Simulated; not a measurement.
In doubt: masses and optical values from hybrid runs of this build are listed as unsure (in some of the runs), which bears on the screening that GW takes from such a start.

Consider Ta2O5 (Pmmm).

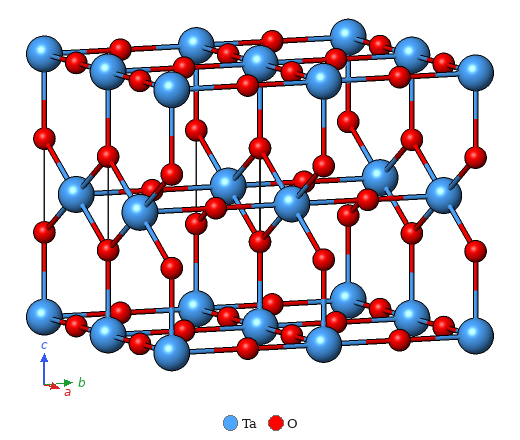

The structure (tantalum blue, oxygen red). 2×2×1 cells are drawn. Some periodic images of atoms are drawn too.

```cif
data_structure
_symmetry_space_group_name_H-M 'P 1'
_symmetry_Int_Tables_number 1
_cell_length_a 3.6770
_cell_length_b 3.8970
_cell_length_c 6.2170
_cell_angle_alpha 90.000
_cell_angle_beta 90.000
_cell_angle_gamma 90.000
_cell_volume 89.09
loop_
_atom_site_label
_atom_site_type_symbol
_atom_site_fract_x
_atom_site_fract_y
_atom_site_fract_z
_atom_site_occupancy
Ta1 Ta 0.50000 0.00000 0.50000 1
Ta2 Ta 0.00000 0.00000 0.00000 1
O3 O 0.00000 0.00000 0.32192 1
O4 O 0.00000 0.00000 0.67808 1
O5 O 0.50000 0.50000 0.50000 1
O6 O 0.50000 0.00000 0.00000 1
O7 O 0.00000 0.50000 0.00000 1
```

Geometry: measured cell, ions relaxed with LDA. The runs that relaxed it are not among those shown. Spin-orbit coupling is left out unless a run names it. PAW set soft_2, made with PBE.

Gaps computed with an electronic-structure code without a self-energy: HSE06 1.48 eV and PBE0 2.22 eV.

**Question.** Estimate the G0W0@HSE06 gap with 4×4×4 mesh, 705 empty bands, screening to 230 eV, default PAW files.

About 1.71 eV: on its mesh the run moves the gap from 1.48 eV by +0.23 eV. Among the scalar-relativistic levels given, HSE06 is nearest (−0.23 eV). Bands and cutoff are finite, so the gap is not at the basis limit. The miss can reach some tenths of an eV and take either sign; the mesh is an error of its own. The 4×4×4 mesh is coarse for this cell (its supercell is 15 Å along the shortest edge). The RPA ε∞ on it, from the HSE06 start, is 3.85, 4.82 and 5.79; such meshes misread the long-range screening, most where the gap is narrow. The many-body steps are scalar-relativistic: spin-orbit coupling is not in them.

What the underlying runs cost (Ta2O5, 7 atoms, cutoff 420 eV), all on 1 × NVIDIA H100 80GB HBM3 (shared by up to 6 runs) with 3 threads of AMD EPYC 7R13 (Zen 3), shared host:

| run | level | k-mesh | empty bands | screening cutoff | frequencies | wall time |
| --- | --- | --- | --- | --- | --- | --- |
| SCF and bands | HSE06 | 4×4×2 | – | – | – | 26 s |
| G0W0 | HSE06 | 4×4×4 | 705 | 230 eV | contour deformation | 4.2 min |
| SCF and bands | PBE0 | 4×4×2 | – | – | – | 18 s |

[Paths, hosts, dates, memory and timing lines, banners, echoed tables and standing remarks are left out of the program output.]

[Logs are printed without paths, hosts, clocks, repeated set-up lines and the standing remarks that a program may print on its own settings, such as how far it seeks lower states.]

[Runs of the session that timed out or met a known fault of the program may be left out.]

[Cells called generated may have been cut or substituted from an entry of the Crystallography Open Database or the Materials Project.]

[Hosts, paths, dates, database ids (printed as entryN), source tags and the programs' standing remarks are cut or masked in the printed files.]
